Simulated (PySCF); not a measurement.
**Band-structure run, with input and output: Sn**

The run: band-structure run of Sn (2 atoms in the cell). Method and program: Kohn-Sham DFT of a periodic cell in Gaussian orbitals, PBE, DZVP-MOLOPT-SR/GTH-PBE, no spin polarisation (PySCF 2.14.0).

The structure derives from an entry of the Crystallography Open Database. It belongs to a series of runs on one base structure; here: functional = PBE.

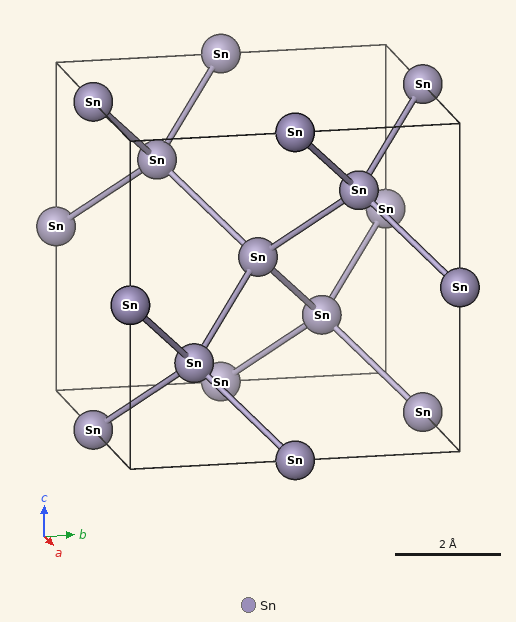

Fig. 1: The input geometry (ball-and-stick view of the cell 4 times as large as that of the calculation, set on its symmetry axes, seen slightly off an axis). An atom can appear more than once, as a periodic image. Near neighbours in the periodic cell (some may lie outside the picture): Sn has 4 Sn at 2.80 Å.

Input file
```python
import json
import numpy as np
from pyscf.pbc import gto, scf, dft, df

cell = gto.Cell()
cell.basis = 'DZVP-MOLOPT-SR-GTH-q4'
cell.pseudo = 'GTH-PBE-q4'
cell.fromfile('Sn.xyz')
cell.ke_cutoff = 50  # hartree
cell.exp_to_discard = 0.02
cell.precision = 1e-08
cell.space_group_symmetry = True
cell.symmorphic = False
cell.max_memory = 5880  # MB
cell.verbose = 4
cell.build()

res = {}
kpts = cell.make_kpts([5, 5, 5], space_group_symmetry=True, time_reversal_symmetry=True)
cell.space_group_symmetry = False  # the mesh holds the operations; no search on the supercells of the integral code
mf = dft.KRKS(cell, kpts, xc='pbe')
mf = mf.multigrid_numint()
mf = mf.smearing(sigma=0.00183747, method='fermi')  # hartree
mf.conv_tol = 1e-07
mf.max_cycle = 60

mf.kernel()
res.update(converged=bool(mf.converged), e_tot=mf.e_tot, nelec=cell.nelectron, nao=cell.nao, mesh=list(map(int, cell.mesh)), a=cell.lattice_vectors().tolist(), coords=cell.atom_coords().tolist(),
           mo_energy=[np.real(x).tolist() for x in mf.mo_energy], mo_occ=[np.real(x).tolist() for x in mf.mo_occ])
res.update(e_free=mf.e_free, e_zero=mf.e_zero)
res.update(kpts=kpts.kpts_scaled_ibz.tolist(), weights=kpts.weights_ibz.tolist())
res['parts'] = {k: float(np.real(v)) for k, v in mf.scf_summary.items() if np.isscalar(v)}
json.dump(res, open('results.json', 'w'))
if not mf.converged:
    raise SystemExit('SCF not converged')

print('levels (eV)')
for i, kp in enumerate(res['kpts'][:40]):
    print('k %7.4f %7.4f %7.4f  ' % tuple(kp), ' '.join('%.3f' % (x * 27.211386) for x in res['mo_energy'][i][:9]))

mf = mf.to_khf()  # unfold to the whole mesh
kpts = mf.kpts
# Mulliken populations
dm, s = np.asarray(mf.make_rdm1()), np.asarray(mf.get_ovlp())
sites = cell.aoslice_by_atom()[:, 2:]
tot = np.einsum('kij,kji->i', dm, s).real / len(kpts)
res['mulliken'] = [cell.atom_charge(i) - tot[a0:a1].sum() for i, (a0, a1) in enumerate(sites)]
print('Mulliken charges', np.round(res['mulliken'], 5))

scaled = np.array([[0.0, 0.0, 0.0], [0.1, 0.0, 0.1], [0.2, 0.0, 0.2], [0.3, 0.0, 0.3], [0.4, 0.0, 0.4], [0.5, 0.0, 0.5], [0.5, 0.125, 0.625], [0.5, 0.25, 0.75], [0.375, 0.375, 0.75], [0.3125, 0.3125, 0.625], [0.25, 0.25, 0.5], [0.1875, 0.1875, 0.375], [0.125, 0.125, 0.25], [0.0625, 0.0625, 0.125], [0.0, 0.0, 0.0], [0.1, 0.1, 0.1], [0.2, 0.2, 0.2], [0.3, 0.3, 0.3], [0.4, 0.4, 0.4], [0.5, 0.5, 0.5], [0.53125, 0.4375, 0.53125], [0.5625, 0.375, 0.5625], [0.59375, 0.3125, 0.59375], [0.625, 0.25, 0.625], [0.5625, 0.25, 0.6875], [0.5, 0.25, 0.75], [0.5, 0.3, 0.7], [0.5, 0.35, 0.65], [0.5, 0.4, 0.6], [0.5, 0.45, 0.55], [0.5, 0.5, 0.5], [0.475, 0.475, 0.55], [0.45, 0.45, 0.6], [0.425, 0.425, 0.65], [0.4, 0.4, 0.7], [0.375, 0.375, 0.75], [0.625, 0.25, 0.625], [0.583333, 0.166667, 0.583333], [0.541667, 0.083333, 0.541667], [0.5, 0.0, 0.5]])  # GXWKGLUWLK,UX
e_kn = mf.get_bands(cell.get_abs_kpts(scaled))[0]
res.update(band_k=np.asarray(scaled).tolist(), bands=np.asarray(e_kn).real.tolist())
for kp, e in zip(scaled, np.asarray(e_kn).real):
    print('k %7.4f %7.4f %7.4f  ' % tuple(kp), ' '.join('%8.3f' % (x * 27.211386) for x in e[:10]))
res['done'] = True
json.dump(res, open('results.json', 'w'))
```

File Sn.xyz
```
2
Lattice="0.0000000000 3.2333428000 3.2333428000 3.2333428000 0.0000000000 3.2333428000 3.2333428000 3.2333428000 0.0000000000" Properties=species:S:1:pos:R:3 pbc="T T T"
Sn     4.8500142000      4.8500142000      4.8500142000
Sn     3.2333428000      3.2333428000      3.2333428000
```

Run on 4 threads of Intel Xeon (Granite Rapids), 192 GiB of memory available, shared host.

Run as:
```bash
OMP_NUM_THREADS=4 python -u run.py > log
```

Log
```
Discarded 0 diffused primitive functions, 0 contracted functions
time reversal: False
k-points in IBZ                         weights
  0:  0.000000,  0.000000,  0.000000    1/125
  1:  0.600000,  0.600000,  0.000000    6/125
  2:  0.600000,  0.600000,  0.600000    8/125
  3:  0.800000,  0.400000,  0.400000    12/125
  4:  0.800000,  0.600000,  0.400000    24/125
  5:  0.800000,  0.800000, -0.000000    6/125
  6:  0.800000,  0.800000,  0.200000    24/125
  7:  0.800000,  0.800000,  0.400000    24/125
  8:  0.800000,  0.800000,  0.600000    12/125
  9:  0.800000,  0.800000,  0.800000    8/125

******** <class 'pyscf.pbc.scf.smearing.SmearingKsymAdaptedKRKS'> ********
method = SmearingKsymAdaptedKRKS
initial guess = minao
damping factor = 0
level_shift factor = 0
DIIS = <class 'pyscf.scf.diis.CDIIS'>
diis_start_cycle = 1
diis_space = 8
diis_damp = 0
SCF conv_tol = 1e-07
SCF conv_tol_grad = None
SCF max_cycles = 60
direct_scf = True
direct_scf_tol = 1e-13

******** PBC SCF flags ********
N kpts (BZ) = 125
N kpts (IBZ) = 10
Exchange divergence treatment (exxdiv) = ewald
    madelung (= occupied orbital energy shift) = 0.07503703364927844
    Total energy shift due to Ewald probe charge = -1/2 * Nelec*madelung = -0.300148134597
DF object = <pyscf.pbc.df.fft.FFTDF object>
XC functionals = pbe
small_rho_cutoff = 0
Uniform grid, mesh = [32 32 32]
Set gradient conv threshold to 0.000316228
nelec by numeric integration = 8.000000000000245
init E= -6.88051280456403
    sigma = 0.00183747  Optimized mu = 0.174710478835  entropy = 0.0836488826681
nelec by numeric integration = 7.99999999997354
    Total E(T) = -6.97866522027541  Free energy = -6.97881892258785  E0 = -6.97874207143163
cycle= 1 E= -6.97866522027541  delta_E= -0.0982  |g|= 0.0322  |ddm|= 8.17
    sigma = 0.00183747  Optimized mu = 0.166802581575  entropy = 0.0800580987546
nelec by numeric integration = 7.999999999973378
    Total E(T) = -6.9788195633621  Free energy = -6.97896666771682  E0 = -6.97889311553946
cycle= 2 E= -6.9788195633621  delta_E= -0.000154  |g|= 0.00582  |ddm|= 0.495
    sigma = 0.00183747  Optimized mu = 0.167844992501  entropy = 0.081022745711
nelec by numeric integration = 7.999999999973386
    Total E(T) = -6.97882228654196  Free energy = -6.97897116340652  E0 = -6.97889672497424
cycle= 3 E= -6.97882228654196  delta_E= -2.72e-06  |g|= 0.000118  |ddm|= 0.0697
    sigma = 0.00183747  Optimized mu = 0.167861778114  entropy = 0.0810334227708
nelec by numeric integration = 7.999999999973388
    Total E(T) = -6.97882226826644  Free energy = -6.97897116474977  E0 = -6.97889671650811
cycle= 4 E= -6.97882226826644  delta_E= 1.83e-08  |g|= 4.67e-07  |ddm|= 0.000935
    sigma = 0.00183747  Optimized mu = 0.167861901609  entropy = 0.081033402603
nelec by numeric integration = 7.999999999973387
    Total E(T) = -6.97882226830351  Free energy = -6.97897116474979  E0 = -6.97889671652665
Extra cycle  E= -6.97882226830351  delta_E= -3.71e-11  |g|= 2.76e-08  |ddm|= 2.38e-06
converged SCF energy = -6.97882226830351
levels (eV)
k  0.0000  0.0000  0.0000   -6.058 4.100 4.612 4.612 4.612 6.743 6.743 6.743 12.750
k  0.6000  0.6000  0.0000   -4.060 -1.721 2.190 2.190 5.167 5.812 11.841 11.841 13.253
k  0.6000  0.6000  0.6000   -4.733 -1.298 3.486 3.486 4.658 7.822 7.822 11.763 13.506
k  0.8000  0.4000  0.4000   -3.227 -2.670 1.260 2.282 5.529 7.262 11.257 11.376 12.521
k  0.8000  0.6000  0.4000   -3.781 -2.021 1.304 2.070 7.473 7.503 8.450 10.936 12.610
k  0.8000  0.8000 -0.0000   -5.553 1.174 3.270 3.270 5.819 6.892 8.802 8.802 10.677
k  0.8000  0.8000  0.2000   -4.729 -0.842 2.210 2.791 5.994 7.479 9.065 9.464 13.236
k  0.8000  0.8000  0.4000   -4.143 -1.813 1.566 3.003 5.981 8.280 8.924 10.986 12.001
k  0.8000  0.8000  0.6000   -5.085 -0.186 2.046 3.756 6.155 7.964 8.348 9.124 11.146
k  0.8000  0.8000  0.8000   -5.685 1.251 4.040 4.040 5.130 7.487 7.487 8.686 11.978
Mulliken charges [ 0. -0.]
nelec by numeric integration = 7.999999999973388
k  0.0000  0.0000  0.0000     -6.058    4.100    4.612    4.612    4.612    6.743    6.743    6.743   12.750   12.750
k  0.1000  0.0000  0.1000     -5.932    2.731    4.087    4.087    5.921    6.430    7.450    7.450   11.682   12.910
k  0.2000  0.0000  0.2000     -5.553    1.174    3.270    3.270    5.819    6.892    8.802    8.802   10.677   13.400
k  0.3000  0.0000  0.3000     -4.924   -0.322    2.607    2.607    5.345    6.545   10.326   10.326   11.488   14.252
k  0.4000  0.0000  0.4000     -4.060   -1.721    2.190    2.190    5.167    5.812   11.841   11.841   13.253   15.522
k  0.5000  0.0000  0.5000     -2.981   -2.981    2.049    2.049    5.322    5.322   12.712   12.712   15.176   15.176
k  0.5000  0.1250  0.6250     -2.950   -2.950    1.706    1.706    6.284    6.284   11.157   11.157   14.405   14.405
k  0.5000  0.2500  0.7500     -2.918   -2.918    1.434    1.434    8.192    8.192    8.753    8.753   14.272   14.272
k  0.3750  0.3750  0.7500     -3.383   -2.495    1.096    2.409    5.637    8.083   10.786   10.876   11.881   13.462
k  0.3125  0.3125  0.6250     -3.933   -1.887    1.045    2.825    5.954    9.674    9.783    9.881   11.033   12.252
k  0.2500  0.2500  0.5000     -4.589   -1.037    1.463    3.336    6.183    8.640    9.076    9.218   11.447   13.263
k  0.1875  0.1875  0.3750     -5.197    0.049    2.218    3.856    6.117    7.817    8.187    9.117   11.124   13.813
k  0.1250  0.1250  0.2500     -5.668    1.354    3.176    4.278    5.828    7.223    7.504    8.665   11.362   12.526
k  0.0625  0.0625  0.1250     -5.960    2.827    4.134    4.532    5.392    6.863    6.994    7.411   12.125   12.574
k  0.0000  0.0000  0.0000     -6.058    4.100    4.612    4.612    4.612    6.743    6.743    6.743   12.750   12.750
k  0.1000  0.1000  0.1000     -5.964    2.816    4.416    4.416    5.218    7.004    7.004    7.280   12.364   12.364
k  0.2000  0.2000  0.2000     -5.685    1.251    4.040    4.040    5.130    7.487    7.487    8.686   11.978   11.978
k  0.3000  0.3000  0.3000     -5.245   -0.175    3.703    3.703    4.857    7.780    7.780   10.316   12.321   12.321
k  0.4000  0.4000  0.4000     -4.733   -1.298    3.486    3.486    4.658    7.822    7.822   11.763   13.506   13.506
k  0.5000  0.5000  0.5000     -4.451   -1.787    3.411    3.411    4.589    7.805    7.805   12.316   14.587   15.174
k  0.5312  0.4375  0.5312     -4.373   -1.793    2.649    3.274    5.347    7.728    8.107   11.909   13.416   14.401
k  0.5625  0.3750  0.5625     -4.140   -1.859    1.712    2.966    5.943    8.103    8.902   10.765   12.490   13.686
k  0.5938  0.3125  0.5938     -3.770   -2.110    1.155    2.644    5.834    9.012    9.790    9.959   11.927   13.269
k  0.6250  0.2500  0.6250     -3.383   -2.495    1.096    2.409    5.637    8.083   10.786   10.876   11.881   13.462
k  0.5625  0.2500  0.6875     -3.267   -2.589    1.183    1.965    6.523    8.163    9.806    9.896   12.981   14.310
k  0.5000  0.2500  0.7500     -2.918   -2.918    1.434    1.434    8.192    8.192    8.753    8.753   14.272   14.272
k  0.5000  0.3000  0.7000     -3.426   -2.411    1.199    1.883    7.516    8.033    9.198    9.408   12.717   14.949
k  0.5000  0.3500  0.6500     -3.860   -2.026    1.320    2.422    6.851    7.700    9.857   10.140   11.449   15.048
k  0.5000  0.4000  0.6000     -4.185   -1.839    1.868    2.930    6.152    7.604    8.934   11.134   12.079   14.949
k  0.5000  0.4500  0.5500     -4.384   -1.791    2.731    3.286    5.281    7.710    8.081   11.981   13.416   14.870
k  0.5000  0.5000  0.5000     -4.451   -1.787    3.411    3.411    4.589    7.805    7.805   12.316   14.587   15.174
k  0.4750  0.4750  0.5500     -4.401   -1.790    2.853    3.321    5.151    7.742    8.001   12.058   13.676   14.569
k  0.4500  0.4500  0.6000     -4.251   -1.818    2.057    3.099    5.813    7.831    8.538   11.277   12.795   13.944
k  0.4250  0.4250  0.6500     -4.007   -1.931    1.431    2.832    5.943    8.516    9.308   10.250   12.236   13.474
k  0.4000  0.4000  0.7000     -3.685   -2.187    1.105    2.588    5.789    8.915    9.929   10.173   11.847   13.241
k  0.3750  0.3750  0.7500     -3.383   -2.495    1.096    2.409    5.637    8.083   10.786   10.876   11.881   13.462
k  0.6250  0.2500  0.6250     -3.383   -2.495    1.096    2.409    5.637    8.083   10.786   10.876   11.881   13.462
k  0.5833  0.1667  0.5833     -3.146   -2.765    1.407    2.211    5.467    6.759   11.579   11.702   12.980   14.451
k  0.5417  0.0833  0.5417     -3.019   -2.927    1.824    2.090    5.359    5.742   12.334   12.407   14.210   15.522
k  0.5000  0.0000  0.5000     -2.981   -2.981    2.049    2.049    5.322    5.322   12.712   12.712   15.176   15.176
```

Summary

| quantity | value |
| --- | --- |
| outcome | converged |
| space group (tolerance 0.01 Å) | Fd-3m (227) |
| electrons treated | 8 |
| free energy | −189.9075 eV |
| total energy | −189.9034 eV |
| Fermi energy | 4.568 eV |
| gap on the k-point mesh | none (metallic) |
| wall time | 2.5 min (CPU time 9.7 min) |
| peak memory | 1.6 GiB |
